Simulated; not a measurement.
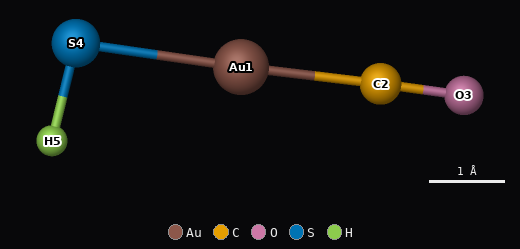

*The structure (ball-and-stick view, seen on its broad side; atoms are numbered from 1 in the order of the input). Sticks mark near contacts.*

Bond lengths as drawn: Au–C 1.91 Å, Au–S 2.27 Å, C–O 1.15 Å and H–S 1.36 Å.

# Single-point calculation, with input and output: CHAuOS

CHAuOS (Au(CO)(SH)), computed with RKS PBE0-D4/def2-SVP.

The geometry comes from this level: PBE-D4/def2-TZVP.

Input file:
```yaml
crystal:
  periodic: [false, false, false]
  atoms:
    - {symbol: Au, position_ang: [0.222519, 0.122355, -0.047825]}
    - {symbol: C, position_ang: [0.140296, 0.149413, 1.862263]}
    - {symbol: O, position_ang: [0.072992, 0.155517, 3.005664]}
    - {symbol: S, position_ang: [0.366878, 0.116440, -2.313539]}
    - {symbol: H, position_ang: [-0.802685, -0.543715, -2.506563]}
basis:
  gaussian: {orbitals: def2-SVP, initial_orbitals: start.molden}
hamiltonian: {xc: pbe0, dispersion: d4}
scf: {omitted_lower_state_checks: [starts]}
output: {orbitals: {seedname: orbitals}}
```

Machine: 4 threads of Arm Neoverse V2, 23 GiB of memory available, shared host.

Launched with:
```bash
dft run in.yaml --threads 4 --pin off --events-out ev --progress --plain --max-ram 3916MiB
```

The program's output:
```
Functional definition: PBE0
  name "PBE0"
  cite "Adamo & Barone, J. Chem. Phys. 110, 6158 (1999) doi:10.1063/1.478522"
  cite "Perdew, Burke & Ernzerhof, Phys. Rev. Lett. 77, 3865 (1996) doi:10.1103/PhysRevLett.77.3865"
  parent pbe
  parameter a = 0.25
  parameter kappa = 0.804
  parameter beta = 0.06672455060314922
  exchange = (1 - a)*pbe_x(kappa = kappa, mu = beta*pi^2/3) + a*exact_x
  correlation = pbe_c(beta = beta)
these checks for a lower state are left out or cut short: starts
812 factors; integrals over basis functions are off by at most 1.2e-3 eV
mean field evaluation 1: about -17616.8712 eV, gradient 1.1e1 eV
mean field evaluation 2: about -17617.0088 eV, gradient 1.4e-1 eV
mean field evaluation 4: about -17617.2355 eV, gradient 1.7e-3 eV
mean field -17617.23549975 eV, -647.4214632248 hartree, gradient 3.3e-5 eV, S^2 0.000000; 0 other end points of the search recorded, 0 dependent functions left out
reference -17617.23552576 eV, -647.4214641804 hartree; 25, 25 occupied and 58, 58 virtual orbitals, 812 factors
Total energy: -17617.33682155 eV, -647.4251867321 hartree
Checks for a lower state left out: starts
```

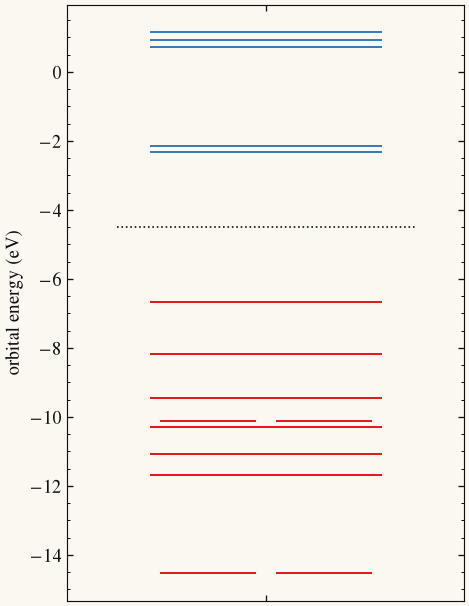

*Orbital energies near the frontier; the dotted line parts filled from empty levels, and levels within 0.02 eV of each other stand side by side.*

Highest filled −6.66 eV, lowest empty −2.32 eV, 4.34 eV apart.

Key numbers:

- outcome: converged
- total energy: −17617.3368 eV
- mean-field energy: −17617.2355 eV
- dispersion energy: −0.1013 eV
- SCF solution under orbital rotations: stable
- HOMO: −6.66 eV
- LUMO: −2.32 eV
- wall time: 0.8 s (CPU time 2.7 s)
- peak memory: 0.14 GiB
